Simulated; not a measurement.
**Single-point calculation, with input and output: HCl**

HCl (molecule in a box, 4 atoms in the cell), computed with DFT PBE+D3(BJ), scalar-relativistic, plane waves, PAW, no spin polarisation.

The structure derives from an entry of the Crystallography Open Database. It belongs to a series of runs on one base structure; here: the molecular layer at its places in the relaxed adsorbed structure. Figures and captions count atoms from 1; the log counts them from 0 in places.

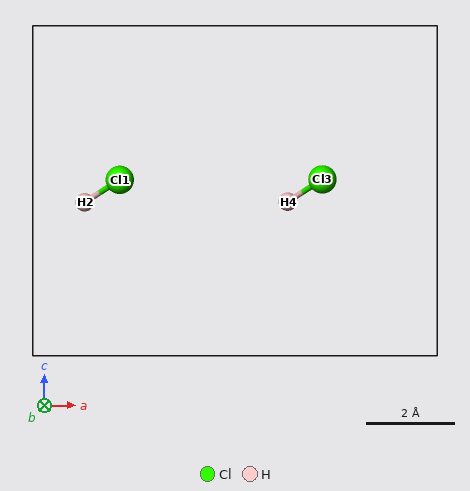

**Figure 1.** The structure as given in the input (ball-and-stick view of the cell of the calculation, with the vacuum cut short, along the b axis; atoms are numbered from 1 in the order of the input). An atom can appear more than once, as a periodic image. Near neighbours in the periodic cell (some may lie outside the picture): Cl has 1 H at 1.33 Å; H has 1 Cl at 1.33 Å.

Summary

```json
{"quantity": "outcome", "value": "converged"}
{"quantity": "electrons treated", "value": "16"}
{"quantity": "free energy", "value": "−2192.4901 eV"}
{"quantity": "Fermi energy", "value": "−4.616 eV"}
{"quantity": "gap on the k-point mesh", "value": "6.01 eV"}
{"quantity": "largest force (length of the vector)", "value": "1.158 eV/Å"}
{"quantity": "hardware", "value": "4 threads of Arm Neoverse V1, 24 GiB of memory available, shared host"}
{"quantity": "wall time", "value": "3.1 s (CPU time 10 s)"}
{"quantity": "peak memory", "value": "0.96 GiB"}
```

Input
```yaml
crystal:
  lattice:
    - [9.2158675326, 0.0, 0.0]
    - [0.0, 6.5166024268, 0.0]
    - [0.0, 0.0, 23.1344337663]
  atoms:
    - { symbol: Cl, position: [0.2148976099, 0.8246382291, 0.6153276654] }
    - { symbol: H, position: [0.1281311164, 0.9682710551, 0.5932164561] }
    - { symbol: Cl, position: [0.7162841235, 0.8264499624, 0.6157389708] }
    - { symbol: H, position: [0.6301793655, 0.9705711264, 0.5937968926] }
basis:
  ecutwfc: 420
kpoints:
  mp_grid: { grid: [2, 3, 1] }
hamiltonian:
  xc: pbe
  dispersion: d3bj
scf:
  occupations: { method: gaussian, width: 0.05 }
output:
  forces: true
  eigenvalues: true
  write_density: true
  volumetric_format: npy
efield:
  axis: 3
  dipole_correction: true
  ramp_width: 0.04
```

Command:
```bash
dft run input.yaml --threads 4 --pin off --max-ram 10240MiB --backend cpu --events-out ev --progress --plain --runs-dir out
```

The program's output
```
Engine: dft, aarch64-unknown-linux-gnu
Pseudopotentials: kind: paw
Pseudopotential: Cl, paw, valence charge 7, recommended cutoff 420 eV (normal), Cl.paw
Pseudopotential: H, paw, valence charge 1, recommended cutoff 420 eV (normal), H.paw
Functional definition: PBE
  parameter kappa = 0.804
  parameter beta = 0.06672455060314922
  exchange = pbe_x(kappa = kappa, mu = beta*pi^2/3)
  correlation = pbe_c(beta = beta)
Crystal: 4 atoms, lattice volume = 1389.365 Å³
Basis set: ecut = 420 eV, 27127 PW (Γ), exchange–correlation on 128×90×320 points (8 copies of the dense FFT grid, shifted against one another)
Bands: 12, of which v1, the nominal top of the filled ones, is band 8 counted from 1 (7 counted from 0)
Symmetry: 1 space group operations
Space group: P1 (ITA 1), of the structure as read, at distance tolerance 1.1e-4 Å
k-points: 4 of 6 (time reversal used)
Non-local potential: Cl, projectors of the file, l = 0: 2, l = 1: 2, l = 2: 2
Non-local potential: H, projectors of the file, l = 0: 2, l = 1: 1
PAW form: soft (Blöchl's): semilocal exchange-correlation on the pseudo side does not see the compensation charge
PAW one-centre angular grid: Cl, 110 points (default); XC on 64 Gauss nodes
PAW one-centre angular grid: H, 110 points (default); XC on 64 Gauss nodes
Initial density: superposition of atomic densities (neutral atoms: chi_scale 0, normalization atom), corrected by the library's trained network
Initial wavefunctions: pseudopotential atomic-orbital guess
Functional: x = pbe(κ = 0.804, μ = 0.2195149727645171), c = pbe(β = 0.06672455060314922)
SCF iter   1: F=—  HF=-2192.488492 eV  |F-HF|=—  |Δ(HF+E_count)|=         —  Δρ=3.64e-4  dr2=2.82e-3  ethr=1.77e-3  p=-0.157 e·Å  D=-2.04e-2 V/Å  ΔV_dip=0.47 eV  dr2_dipole=3.85e-5  V_vac-E_F(+/−)=5.17/4.69 eV  ⟨swp⟩=7.5  Hψ=403  notcnv=0
efield: sawtooth ramp at fractional position 0.0845 (placed from the atoms, in the widest stretch of the axis that holds none; the zero of the levels goes with the place), width 0.0400; the density the first Hamiltonian is built on has a dipole p = -0.157 e·Å; the dipole correction subtracts the counter field D = -2.04e-2 V/Å, which shifts the + side's vacuum level by +0.47 eV against the − side's; the planar-averaged density in the ramp window peaks in size at 4.5e-7 e/Å³
preconditioner: auto → Resta (q_TF=auto, 1.297 Å⁻¹)  ε∞=1.2  [insulator: Δε(μ)=6.004 eV  Ē_g=8.549 eV  σ=0.050 eV  W_gap=1.00  n_scr=52 (ndim 8)  ℏωp=3.5 eV  f_vac=0.871  D(μ)=0.00/eV (n_scr^D=0)  ε∞_Penn≈1.2  vacuum switching on, ρ_ref=5.3e-3 e/Å³]
SCF iter   2: F=—  HF=-2192.489390 eV  |F-HF|=—  |Δ(HF+E_count)|=   8.98e-4  Δρ=2.15e-4  dr2=3.82e-4  ethr=1.76e-5  p=-0.146 e·Å  D=-1.90e-2 V/Å  ΔV_dip=0.44 eV  dr2_dipole=5.92e-6  V_vac-E_F(+/−)=5.17/4.74 eV  ⟨swp⟩=2.0  Hψ=120  notcnv=0
SCF iter   3: F=—  HF=-2192.489743 eV  |F-HF|=—  |Δ(HF+E_count)|=   3.52e-4  Δρ=1.01e-4  dr2=5.66e-5  ethr=2.39e-6  p=-0.150 e·Å  D=-1.95e-2 V/Å  ΔV_dip=0.45 eV  dr2_dipole=3.15e-7  V_vac-E_F(+/−)=5.18/4.73 eV  ⟨swp⟩=2.5  Hψ=88  notcnv=0
SCF iter   4: F=—  HF=-2192.490044 eV  |F-HF|=—  |Δ(HF+E_count)|=   3.01e-4  Δρ=1.57e-5  dr2=2.63e-6  ethr=3.54e-7  p=-0.152 e·Å  D=-1.98e-2 V/Å  ΔV_dip=0.46 eV  dr2_dipole=1.97e-9  V_vac-E_F(+/−)=5.20/4.74 eV  ⟨swp⟩=2.2  Hψ=89  notcnv=0
SCF iter   5: F=—  HF=-2192.490058 eV  |F-HF|=—  |Δ(HF+E_count)|=   1.40e-5  Δρ=6.00e-6  dr2=2.89e-7  ethr=1.64e-8  p=-0.152 e·Å  D=-1.99e-2 V/Å  ΔV_dip=0.46 eV  dr2_dipole=5.86e-12  V_vac-E_F(+/−)=5.20/4.74 eV  ⟨swp⟩=2.0  Hψ=76  notcnv=0
SCF iter   6: F=-2192.490058 eV  HF=-2192.490058 eV  |F-HF|=1.76e-9  |Δ(HF+E_count)|=   3.33e-7  Δρ=2.25e-6  dr2=5.51e-8  ethr=6.25e-10  p=-0.152 e·Å  D=-1.99e-2 V/Å  ΔV_dip=0.46 eV  dr2_dipole=1.79e-14  V_vac-E_F(+/−)=5.20/4.74 eV  ⟨swp⟩=12.2  Hψ=302  notcnv=0
SCF 1 converged in 6 iterations: F = -2192.490058 eV  dr2 = 5.51e-8
  greatest PAW one-centre occupation: 0.907 electrons in one spin orbital (limit 2), on the Cl atom at site 2 (counted from 0), in its partial waves of l = 0
```

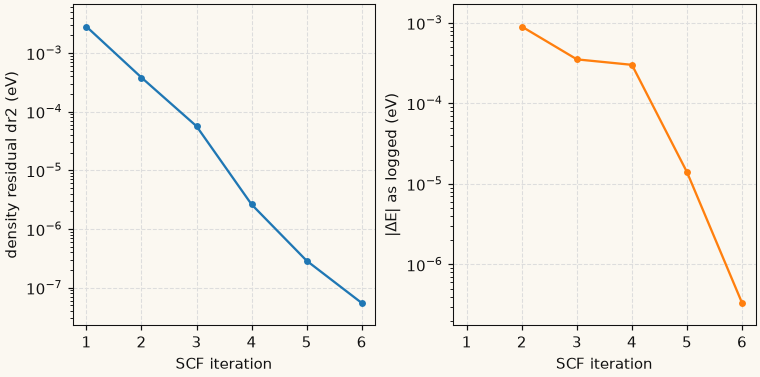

**Figure 2.** Convergence of the self-consistent field: density residual dr2 and size of the energy change against the SCF iteration. The residual falls at every step.

```
SCF converged after 6 iterations
Free energy (F): -2192.490058 eV
Harris-Foulkes:  -2192.490058 eV  (|F-HF|=1.76e-9)
Internal energy: -2192.490058 eV  (E = F + TS)
E sigma→0 (E₀):  -2192.490058 eV
Fermi energy:    -4.616030 eV
Dipole field:    D = -0.019858 V/Å  (p = -0.152470 e·Å, saw-weighted, corrected)
Work function:   Φ+ = 5.1982 eV   Φ− = 4.7388 eV
Levels:          The Fermi level and band energies are counted from a zero that moves with the ramp; work functions are not
--- Per-component energies (eV) ---
  E_band       = -189.975106
  E_kinetic    = 343.705082
  E_local      = -2268.928929  (includes V_loc(G=0)·N_el)
  E_nonlocal   = 60.123069
  E_hartree    = 966.402485
  E_xc         = -229.020062
  E_vxc        = -262.874476  (∫ρ·V_xc dr)
  E_paw        = -1319.475531  (= ΣΔE_a)
  E_vpaw       = 5.133971  (= ΣTr[D̂ρ^β])
  E_aug_tail   = -0.001980  (compensation charges beyond the density's cutoff)
  E_efield     = 0.001514  (sawtooth field / dipole correction)
  E_vefield    = 0.064053  (∫n·V_field dr)
  E_ewald      = 254.745014
  E_disp       = -0.040721  (pairwise vdW)
  E_smearing   = -0.000000  (= −TS)
  E_closure    = -0.000000  (closes the sum)
  Σ components = -2192.490058   (vs F -2192.490058, Δ=0.00e0)
--- Forces (eV/Å), atoms counted from 1 ---
  atom   1  Cl    -0.66698235     0.82665890    -0.46178635
  atom   2  H      0.66636663    -0.82701464     0.46223079
  atom   3  Cl    -0.62125615     0.78301064    -0.43343665
  atom   4  H      0.62207721    -0.78291864     0.43312834
  max |Σ_I F_I| component: 2.64e-4 eV/Å
--- Band table (eV) ---
  k-point 0: bands = ["-20.7623", "-20.7396", "-11.3383", "-11.2814", "-7.8160", "-7.7287", "-7.6837", "-7.6228", "-1.6092", "-0.9035", "0.1395", "0.3971"]
  k-point 1: bands = ["-20.7621", "-20.7395", "-11.3404", "-11.2844", "-7.8181", "-7.7311", "-7.6855", "-7.6265", "-1.3199", "-0.8776", "0.3398", "0.5920"]
  k-point 2: bands = ["-20.7581", "-20.7438", "-11.3158", "-11.3027", "-7.7286", "-7.7213", "-7.7092", "-7.7033", "-1.2583", "-1.2464", "0.4185", "0.4245"]
  k-point 3: bands = ["-20.7580", "-20.7436", "-11.3183", "-11.3052", "-7.7317", "-7.7246", "-7.7108", "-7.7051", "-1.1112", "-0.9946", "0.3700", "0.7610"]
```

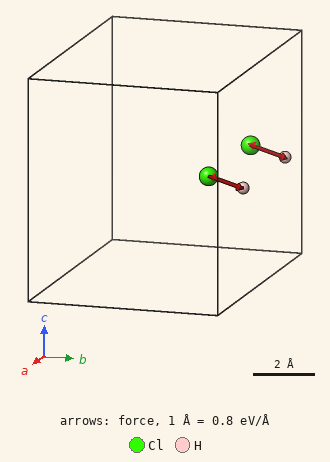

**Figure 3.** Forces on the atoms as red arrows (ball-and-stick view of the cell of the calculation, with the vacuum cut short, seen slightly off an axis). The largest act on H2 (1.16 eV/Å); Cl1 (1.16 eV/Å); H4 (1.09 eV/Å); Cl3 (1.09 eV/Å). Atoms are counted from 1 in the order of the input and aren't labelled in the picture. The geometry is not a stationary point of this energy.
